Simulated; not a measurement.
# F on Sc (001)

This session takes Sc and sets out to prepare the clean (001) slab, then compare the adsorption sites of F.

Computed with an electronic-structure code (DFT PBEsol, scalar-relativistic, plane waves, PAW, unless a step's input says otherwise).

### Step 1. The starting structure

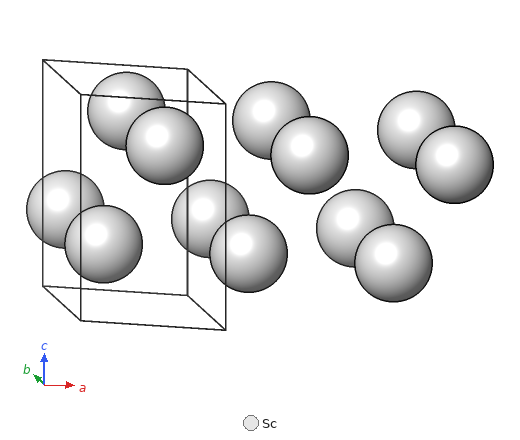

Start, viewed slightly off an axis; scandium white. 3×2×1 cells are drawn.

Coordinates:

```cif
data_structure
_symmetry_space_group_name_H-M 'P6_3/mmc'
_symmetry_Int_Tables_number 194
_cell_length_a 3.2769
_cell_length_b 3.2769
_cell_length_c 5.0825
_cell_angle_alpha 90.000
_cell_angle_beta 90.000
_cell_angle_gamma 120.000
_cell_volume 47.27
loop_
_atom_site_label
_atom_site_type_symbol
_atom_site_symmetry_multiplicity
_atom_site_Wyckoff_symbol
_atom_site_fract_x
_atom_site_fract_y
_atom_site_fract_z
_atom_site_occupancy
Sc1 Sc 2 c 0.33333 0.66667 0.25000 1
```

This cell was relaxed beforehand with the same method: volume 23.63 Å³/atom, gap on the mesh none (metal).

### Step 2. Cutting the slab

Planes are indexed in the bulk's conventional cell (P6_3/mmc (No. 194)), a = 3.277 Å, b = 3.277 Å, c = 5.083 Å, α = 90.00°, β = 90.00°, γ = 120.00°.

A (001) slab, 10.2 Å thick as cut, with 17 Å of vacuum; its outer planes are Sc (top) and Sc (bottom).

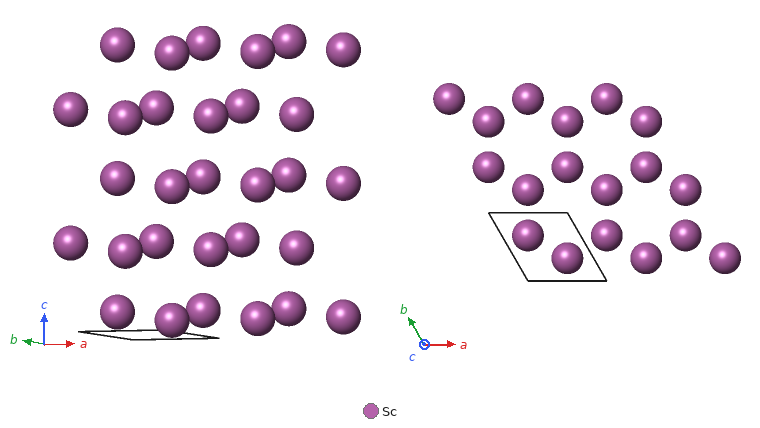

The slab as cut, seen from the side (left, normal up) and from above (right); scandium pink. 3×3 surface cells are drawn (two deep in side views), with atoms on the cell's edges repeated; the outline under the slab is one cell, and the vacuum is left out.

### Step 3. Relaxing the clean slab

Contents of input.yaml:

```yaml
crystal:
  lattice:
    - [3.2769193512, 0.0, 0.0]
    - [-1.6384596756, 2.8378954042, 0.0]
    - [0.0, 0.0, 27.1650156205]
  atoms:
    - { symbol: Sc, position: [0.6666666667, 0.3333333333, 0.3129024521] }
    - { symbol: Sc, position: [0.3333333333, 0.6666666667, 0.4064512261] }
    - { symbol: Sc, position: [0.6666666667, 0.3333333333, 0.5] }
    - { symbol: Sc, position: [0.3333333333, 0.6666666667, 0.5935487739] }
    - { symbol: Sc, position: [0.6666666667, 0.3333333333, 0.6870975479] }
basis:
  ecutwfc: 420
kpoints:
  mp_grid: { grid: [9, 9, 1] }
hamiltonian:
  xc: pbesol
scf:
  occupations: { method: gaussian, width: 0.1 }
output:
  forces: true
  eigenvalues: true
relax:
  adjacent_minimum: "off"
  f_tol: 0.03
  max_steps: 70
  constraints: [{ sites: [0, 1] }]
efield:
  axis: 3
  dipole_correction: true
```

Log:

```text
Warning: RAYON_NUM_THREADS=1 ignored (pool sized by the plan → 1); use --threads N
Engine: dft, aarch64-unknown-linux-gnu
Pseudopotentials: kind: paw
Pseudopotential: Sc, paw, valence charge 11, recommended cutoff 420 eV (normal), Sc.paw
Functional definition: PBEsol
  exchange = pbesol_x
  correlation = pbesol_c
Crystal: 5 atoms, lattice volume = 252.623 Å³
Basis set: ecut = 420 eV, 5035 PW (Γ), exchange–correlation on 48×48×384 points (8 copies of the dense FFT grid, shifted against one another)
Bands: 33, of which v1, the nominal top of the filled ones, is band 28 counted from 1 (27 counted from 0)
Symmetry: 6 space group operations
k-points: 12 of 81 (time reversal used)
Non-local potential: Sc, projectors of the file, l = 0: 3, l = 1: 2, l = 2: 3, l = 3: 1
PAW form: soft (Blöchl's): semilocal exchange-correlation on the pseudo side does not see the compensation charge
PAW frozen core: Sc, regenerated for the run's functional, and the local potential with it (the file was generated under x = pbe(κ = 0.804, μ = 0.2195149727645171), c = pbe(β = 0.06672455060314922))
PAW one-centre angular grid: Sc, 590 points (default); XC on 64 Gauss nodes
Initial density: superposition of atomic densities (neutral atoms: chi_scale 0, normalization atom), corrected by the library's trained network
Initial wavefunctions: pseudopotential atomic-orbital guess
Functional: x = pbesol(κ = 0.804, μ = 0.12345679012345678), c = pbesol(β = 0.046)
SCF iter   1: F=—  HF=-10555.290949 eV  |F-HF|=—  |Δ(HF+E_count)|=         —  Δρ=5.82e-3  dr2=1.97e0  ethr=1.77e-3  p=0.000 e·Å  D=2.96e-14 V/Å  ΔV_dip=-0.00 eV  dr2_dipole=1.07e-6  V_vac-E_F(+/−)=3.63/3.63 eV  ⟨swp⟩=8.2  Hψ=1979  notcnv=0
efield: sawtooth ramp at fractional position 0.9500 (placed from the atoms, in the widest stretch of the axis that holds none; the zero of the levels goes with the place), width 0.1000; the density the first Hamiltonian is built on has a dipole p = 0.000 e·Å; the dipole correction subtracts the counter field D = 2.96e-14 V/Å, which shifts the + side's vacuum level by -0.00 eV against the − side's; the planar-averaged density in the ramp window peaks in size at 8.3e-5 e/Å³
preconditioner: auto → LDOS  [metal: Δε(μ)=0.008 eV  Ē_g=1.920 eV  σ=0.100 eV  W_gap=0.04  n_scr=18 (ndim 8)  ℏωp=9.0 eV  f_vac=0.466  D(μ)=12.01/eV (n_scr^D=126)  β→1.0]
SCF iter   2: F=—  HF=-10555.243761 eV  |F-HF|=—  |Δ(HF+E_count)|=   4.72e-2  Δρ=2.37e-3  dr2=1.93e-2  ethr=1.77e-3  p=0.000 e·Å  D=1.92e-5 V/Å  ΔV_dip=-0.00 eV  dr2_dipole=9.62e-6  V_vac-E_F(+/−)=3.56/3.56 eV  ⟨swp⟩=1.9  Hψ=527  notcnv=0  defer=3
SCF iter   3: F=—  HF=-10555.243726 eV  |F-HF|=—  |Δ(HF+E_count)|=   3.54e-5  Δρ=7.25e-4  dr2=1.31e-2  ethr=3.51e-5  p=-0.000 e·Å  D=-1.33e-6 V/Å  ΔV_dip=0.00 eV  dr2_dipole=8.03e-8  V_vac-E_F(+/−)=3.57/3.57 eV  ⟨swp⟩=2.2  Hψ=576  notcnv=0  defer=4
SCF iter   4: F=—  HF=-10555.243508 eV  |F-HF|=—  |Δ(HF+E_count)|=   2.18e-4  Δρ=2.27e-4  dr2=2.16e-4  ethr=2.39e-5  p=0.000 e·Å  D=6.00e-6 V/Å  ΔV_dip=-0.00 eV  dr2_dipole=6.87e-7  V_vac-E_F(+/−)=3.57/3.57 eV  ⟨swp⟩=1.0  Hψ=396  notcnv=0  defer=3
SCF iter   5: F=—  HF=-10555.243539 eV  |F-HF|=—  |Δ(HF+E_count)|=   3.05e-5  Δρ=9.24e-5  dr2=6.18e-5  ethr=3.93e-7  p=0.000 e·Å  D=1.50e-6 V/Å  ΔV_dip=-0.00 eV  dr2_dipole=9.53e-14  V_vac-E_F(+/−)=3.57/3.57 eV  ⟨swp⟩=2.3  Hψ=520  notcnv=0  defer=3
SCF iter   6: F=-10555.243529 eV  HF=-10555.243542 eV  |F-HF|=1.25e-5  |Δ(HF+E_count)|=   3.25e-6  Δρ=4.79e-5  dr2=1.61e-5  ethr=4.09e-8  p=0.000 e·Å  D=2.63e-6 V/Å  ΔV_dip=-0.00 eV  dr2_dipole=3.31e-9  V_vac-E_F(+/−)=3.57/3.57 eV  ⟨swp⟩=9.2  Hψ=1637  notcnv=0
SCF 1 converged in 6 iterations: F = -10555.243529 eV  dr2 = 1.61e-5
relax step   1: F+E_penalty+E_count = -10555.24352937 eV  Δ(F+E_penalty+E_count) = +0.000e0 eV  max|allowed force component| = 1.957e-1 eV/Å  Δτ_max = 0.0000 Å  (6 SCF iters, dr2 threshold 2.25e-5 eV, accepted)
Initial density: handed on by an earlier stage of this run
Initial wavefunctions: those handed on with the density
iter 1 solved again at ethr=2.42e-3 eV; its pass at ethr=3.10e-3 eV (dr2=1.33e0 eV) is discarded
SCF iter   1: F=—  HF=-10555.278381 eV  |F-HF|=—  |Δ(HF+E_count)|=         —  Δρ=5.45e-3  dr2=1.53e0  ethr=2.42e-3  p=0.000 e·Å  D=2.62e-6 V/Å  ΔV_dip=-0.00 eV  dr2_dipole=4.47e-1  V_vac-E_F(+/−)=3.58/3.58 eV  ⟨swp⟩=1.0  Hψ=1243  notcnv=0  defer=4
efield: sawtooth ramp at fractional position 0.9500 (handed on by an earlier solve), width 0.1000; the density the first Hamiltonian is built on has a dipole p = 0.000 e·Å; the dipole correction subtracts the counter field D = 2.62e-6 V/Å, which shifts the + side's vacuum level by -0.00 eV against the − side's; the planar-averaged density in the ramp window peaks in size at 2.0e-6 e/Å³
preconditioner: auto → LDOS  [metal: Δε(μ)=0.027 eV  Ē_g=1.888 eV  σ=0.100 eV  W_gap=0.15  n_scr=18 (ndim 8)  ℏωp=9.0 eV  f_vac=0.466  D(μ)=15.02/eV (n_scr^D=154)  β→1.0]
SCF iter   2: F=—  HF=-10555.252660 eV  |F-HF|=—  |Δ(HF+E_count)|=   2.57e-2  Δρ=2.30e-3  dr2=4.80e-2  ethr=2.42e-3  p=0.002 e·Å  D=1.30e-3 V/Å  ΔV_dip=-0.04 eV  dr2_dipole=1.34e-3  V_vac-E_F(+/−)=3.52/3.56 eV  ⟨swp⟩=1.3  Hψ=402  notcnv=0  defer=4
SCF iter   3: F=—  HF=-10555.250900 eV  |F-HF|=—  |Δ(HF+E_count)|=   1.76e-3  Δρ=9.65e-4  dr2=1.88e-2  ethr=8.73e-5  p=0.001 e·Å  D=7.94e-4 V/Å  ΔV_dip=-0.02 eV  dr2_dipole=1.53e-3  V_vac-E_F(+/−)=3.55/3.57 eV  ⟨swp⟩=2.1  Hψ=678  notcnv=0  defer=4
SCF iter   4: F=—  HF=-10555.250370 eV  |F-HF|=—  |Δ(HF+E_count)|=   5.30e-4  Δρ=3.35e-4  dr2=1.38e-3  ethr=3.42e-5  p=0.002 e·Å  D=1.28e-3 V/Å  ΔV_dip=-0.03 eV  dr2_dipole=1.02e-7  V_vac-E_F(+/−)=3.53/3.57 eV  ⟨swp⟩=1.2  Hψ=397  notcnv=0  defer=4
SCF iter   5: F=—  HF=-10555.250323 eV  |F-HF|=—  |Δ(HF+E_count)|=   4.79e-5  Δρ=1.27e-4  dr2=2.54e-4  ethr=2.50e-6  p=0.002 e·Å  D=1.42e-3 V/Å  ΔV_dip=-0.04 eV  dr2_dipole=8.58e-5  V_vac-E_F(+/−)=3.53/3.57 eV  ⟨swp⟩=1.8  Hψ=451  notcnv=0  defer=3
SCF iter   6: F=—  HF=-10555.250330 eV  |F-HF|=—  |Δ(HF+E_count)|=   7.55e-6  Δρ=4.17e-5  dr2=1.61e-5  ethr=4.61e-7  p=0.002 e·Å  D=1.56e-3 V/Å  ΔV_dip=-0.04 eV  dr2_dipole=9.86e-7  V_vac-E_F(+/−)=3.53/3.57 eV  ⟨swp⟩=1.6  Hψ=413  notcnv=0  defer=3
SCF iter   7: F=-10555.250329 eV  HF=-10555.250330 eV  |F-HF|=1.17e-6  |Δ(HF+E_count)|=   6.99e-8  Δρ=1.48e-5  dr2=1.74e-6  ethr=4.35e-9  p=0.002 e·Å  D=1.60e-3 V/Å  ΔV_dip=-0.04 eV  dr2_dipole=1.12e-7  V_vac-E_F(+/−)=3.53/3.57 eV  ⟨swp⟩=11.3  Hψ=1774  notcnv=0
SCF 2 converged in 7 iterations: F = -10555.250329 eV  dr2 = 1.74e-6
relax step   2: F+E_penalty+E_count = -10555.25032888 eV  Δ(F+E_penalty+E_count) = -6.800e-3 eV  max|allowed force component| = 3.183e-2 eV/Å  Δτ_max = 0.0468 Å  (7 SCF iters, dr2 threshold 2.39e-6 eV, accepted)
SCF iter   1: F=—  HF=-10555.251400 eV  |F-HF|=—  |Δ(HF+E_count)|=         —  Δρ=1.12e-3  dr2=9.19e-2  ethr=2.16e-3  p=0.002 e·Å  D=1.60e-3 V/Å  ΔV_dip=-0.04 eV  dr2_dipole=3.11e-2  V_vac-E_F(+/−)=3.53/3.57 eV  ⟨swp⟩=1.7  Hψ=607  notcnv=0
efield: sawtooth ramp at fractional position 0.9500 (handed on by an earlier solve), width 0.1000; the density the first Hamiltonian is built on has a dipole p = 0.002 e·Å; the dipole correction subtracts the counter field D = 1.60e-3 V/Å, which shifts the + side's vacuum level by -0.04 eV against the − side's; the planar-averaged density in the ramp window peaks in size at 1.9e-6 e/Å³
preconditioner: auto → LDOS  [metal: Δε(μ)=0.006 eV  Ē_g=1.879 eV  σ=0.100 eV  W_gap=0.04  n_scr=18 (ndim 8)  ℏωp=9.0 eV  f_vac=0.466  D(μ)=15.43/eV (n_scr^D=154)  β→1.0]
SCF iter   2: F=—  HF=-10555.250525 eV  |F-HF|=—  |Δ(HF+E_count)|=   8.76e-4  Δρ=3.56e-4  dr2=2.87e-3  ethr=1.67e-4  p=0.003 e·Å  D=1.96e-3 V/Å  ΔV_dip=-0.05 eV  dr2_dipole=5.80e-4  V_vac-E_F(+/−)=3.52/3.57 eV  ⟨swp⟩=1.0  Hψ=492  notcnv=0  defer=1
SCF iter   3: F=—  HF=-10555.250525 eV  |F-HF|=—  |Δ(HF+E_count)|=   7.00e-8  Δρ=1.61e-4  dr2=6.49e-4  ethr=5.21e-6  p=0.002 e·Å  D=1.79e-3 V/Å  ΔV_dip=-0.05 eV  dr2_dipole=3.04e-5  V_vac-E_F(+/−)=3.52/3.57 eV  ⟨swp⟩=1.1  Hψ=394  notcnv=0  defer=1
SCF iter   4: F=—  HF=-10555.250508 eV  |F-HF|=—  |Δ(HF+E_count)|=   1.63e-5  Δρ=6.50e-5  dr2=7.14e-5  ethr=1.18e-6  p=0.002 e·Å  D=1.70e-3 V/Å  ΔV_dip=-0.05 eV  dr2_dipole=5.09e-6  V_vac-E_F(+/−)=3.53/3.57 eV  ⟨swp⟩=1.7  Hψ=415  notcnv=0  defer=1
SCF iter   5: F=—  HF=-10555.250476 eV  |F-HF|=—  |Δ(HF+E_count)|=   3.22e-5  Δρ=1.98e-5  dr2=5.29e-6  ethr=1.30e-7  p=0.002 e·Å  D=1.63e-3 V/Å  ΔV_dip=-0.04 eV  dr2_dipole=7.89e-7  V_vac-E_F(+/−)=3.53/3.57 eV  ⟨swp⟩=2.0  Hψ=494  notcnv=0  defer=1
SCF iter   6: F=—  HF=-10555.250477 eV  |F-HF|=—  |Δ(HF+E_count)|=   4.53e-7  Δρ=7.43e-6  dr2=6.17e-7  ethr=9.62e-9  p=0.002 e·Å  D=1.56e-3 V/Å  ΔV_dip=-0.04 eV  dr2_dipole=4.84e-8  V_vac-E_F(+/−)=3.53/3.57 eV  ⟨swp⟩=2.1  Hψ=464  notcnv=0  defer=1
SCF iter   7: F=—  HF=-10555.250477 eV  |F-HF|=—  |Δ(HF+E_count)|=   7.53e-8  Δρ=4.11e-6  dr2=1.85e-7  ethr=1.82e-10  p=0.002 e·Å  D=1.53e-3 V/Å  ΔV_dip=-0.04 eV  dr2_dipole=3.08e-8  V_vac-E_F(+/−)=3.53/3.57 eV  ⟨swp⟩=7.8  Hψ=1672  notcnv=0
SCF iter   8: F=-10555.250477 eV  HF=-10555.250477 eV  |F-HF|=3.07e-8  |Δ(HF+E_count)|=   3.10e-8  Δρ=1.33e-6  dr2=2.98e-8  ethr=1.82e-10  p=0.002 e·Å  D=1.51e-3 V/Å  ΔV_dip=-0.04 eV  dr2_dipole=1.19e-8  V_vac-E_F(+/−)=3.53/3.57 eV  ⟨swp⟩=4.0  Hψ=1088  notcnv=0
SCF 3 converged in 8 iterations: F = -10555.250477 eV  dr2 = 2.98e-8
relax step   3: F+E_penalty+E_count = -10555.25047664 eV  Δ(F+E_penalty+E_count) = -1.478e-4 eV  max|allowed force component| = 2.128e-3 eV/Å  Δτ_max = 0.0145 Å  (8 SCF iters, accepted)
SCF converged after 8 iterations
Free energy (F): -10555.250477 eV
Harris-Foulkes:  -10555.250477 eV  (|F-HF|=3.07e-8)
Internal energy: -10555.171740 eV  (E = F + TS)
E sigma→0 (E₀):  -10555.211108 eV
Entropy (-TS):   -0.078736 eV (-15.747 meV/atom)
Fermi energy:    2.765792 eV
Dipole field:    D = 0.001642 V/Å  (p = 0.002292 e·Å, saw-weighted, corrected)
Work function:   Φ+ = 3.5306 eV   Φ− = 3.5752 eV
Levels:          The Fermi level and band energies are counted from a zero that moves with the ramp; work functions are not
--- Per-component energies (eV) ---
  E_band       = -1195.699284
  E_kinetic    = 1300.816195
  E_local      = -42973.331713  (includes V_loc(G=0)·N_el)
  E_nonlocal   = 423.956419
  E_hartree    = 20636.080588
  E_xc         = -513.579877
  E_vxc        = -638.599017  (∫ρ·V_xc dr)
  E_paw        = -4660.844116  (= ΣΔE_a)
  E_vpaw       = -580.707340  (= ΣTr[D̂ρ^β])
  E_aug_tail   = 0.000052  (compensation charges beyond the density's cutoff)
  E_efield     = 0.000002  (sawtooth field / dipole correction)
  E_vefield    = -0.000093  (∫n·V_field dr)
  E_ewald      = 15231.085584
  E_core_change = 0.645125  (= ΣΔE_core)
  E_smearing   = -0.078736  (= −TS)
  E_closure    = 0.000000  (closes the sum)
  Σ components = -10555.250477   (vs F -10555.250477, Δ=0.00e0)
--- Forces (eV/Å), atoms counted from 1 ---
  atom   1  Sc     0.00000000     0.00000000     0.16274962
  atom   2  Sc     0.00000000    -0.00000000    -0.16294537
  atom   3  Sc     0.00000000     0.00000000    -0.00212786
  atom   4  Sc     0.00000000    -0.00000000     0.00211151
  atom   5  Sc     0.00000000     0.00000000     0.00013369
  max |Σ_I F_I| component: 7.84e-5 eV/Å
--- Band table (eV; the first three rows and the last of 12) ---
  k-point 0: bands = ["-46.7690", "-46.7044", "-46.3060", "-46.2247", "-46.1566", "-25.5758", "-25.5257", "-25.3082", "-25.3082", "-25.2491", "-25.2491", "-25.1656", "-24.9436", "-24.8745", "-24.8745", "-24.8017", "-24.7782", "-24.7782", "-24.7111", "-24.7111", "-2.2182", "-1.6917", "-0.9179", "0.0622", "0.8298", "2.8083", "2.8248", "3.4452", "3.6753", "4.1564", "4.1564", "4.1638", "4.1638"]
  k-point 1: bands = ["-46.7644", "-46.6998", "-46.3007", "-46.2208", "-46.1525", "-25.5688", "-25.5181", "-25.3452", "-25.3165", "-25.2873", "-25.2576", "-25.1547", "-24.9619", "-24.8888", "-24.8839", "-24.8243", "-24.7942", "-24.7856", "-24.7420", "-24.7187", "-1.9458", "-1.4269", "-0.6639", "0.3021", "1.0619", "2.8384", "2.8703", "3.2189", "3.5280", "3.9146", "3.9310", "4.0920", "4.1204"]
  k-point 2: bands = ["-46.7529", "-46.6881", "-46.2870", "-46.2109", "-46.1423", "-25.5516", "-25.4997", "-25.4360", "-25.3797", "-25.3374", "-25.2788", "-25.1312", "-25.0366", "-24.9076", "-24.9049", "-24.8965", "-24.8321", "-24.8044", "-24.7967", "-24.7377", "-1.1819", "-0.6951", "0.0211", "0.9211", "1.6275", "2.7285", "2.7653", "2.9020", "3.2814", "3.3735", "3.4406", "3.8573", "4.0546"]
  k-point 11: bands = ["-46.7250", "-46.6597", "-46.2534", "-46.1875", "-46.1175", "-25.5237", "-25.5153", "-25.5108", "-25.4705", "-25.4589", "-25.4557", "-25.1293", "-25.0992", "-25.0761", "-24.9727", "-24.9486", "-24.9210", "-24.9052", "-24.8486", "-24.8440", "2.0783", "2.1173", "2.1641", "2.2561", "2.2821", "2.2839", "2.3225", "2.6544", "2.9155", "2.9675", "3.2664", "3.2731", "3.2944"]
--- Relaxed structure (3 steps of the walk, 3 accepted, 0 SCFs on fresh bases) ---
  F+E_penalty+E_count = -10555.25047664 eV   max|allowed force component| = 2.128e-3 eV/Å
  atoms:
    - { symbol: Sc, position: [0.6666666666666666, 0.3333333333333333, 0.3129024521] }
    - { symbol: Sc, position: [0.3333333333333333, 0.6666666666666666, 0.40645122609999995] }
    - { symbol: Sc, position: [0.6666666666666666, 0.3333333333333333, 0.5006336434531915] }
    - { symbol: Sc, position: [0.3333333333333333, 0.6666666666666666, 0.5947372246597623] }
    - { symbol: Sc, position: [0.6666666666666666, 0.3333333333333333, 0.6854718246317312] }
```

It took 29 s on 1 thread of an Arm CPU, shared host; peak memory 0.49 GiB.

The steps of the relaxation:

| step | E - E(step 1) (eV/cell) | largest force component (eV/Å) |
| --- | --- | --- |
| 1 | 0.0000 | 0.1957 |
| 2 | -0.0068 | 0.0318 |
| 3 | -0.0069 | 0.0021 |

Step 1 is the start.

The cell repeats along c, and a dipole correction in the vacuum removes the field between the copies.

Atoms 1, 2, counted from 1, stay fixed.

This gives work function 3.53 eV (top face), 3.58 eV (bottom face).

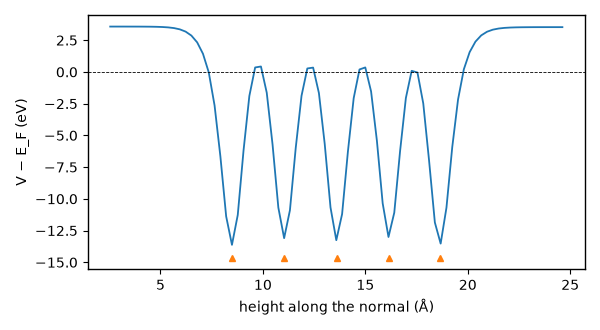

Plane-averaged electrostatic potential energy of an electron across the slab, counted from the Fermi level; triangles mark the atomic planes. The flat parts are the vacuum levels.

(Part 1 of 4 ends here.)
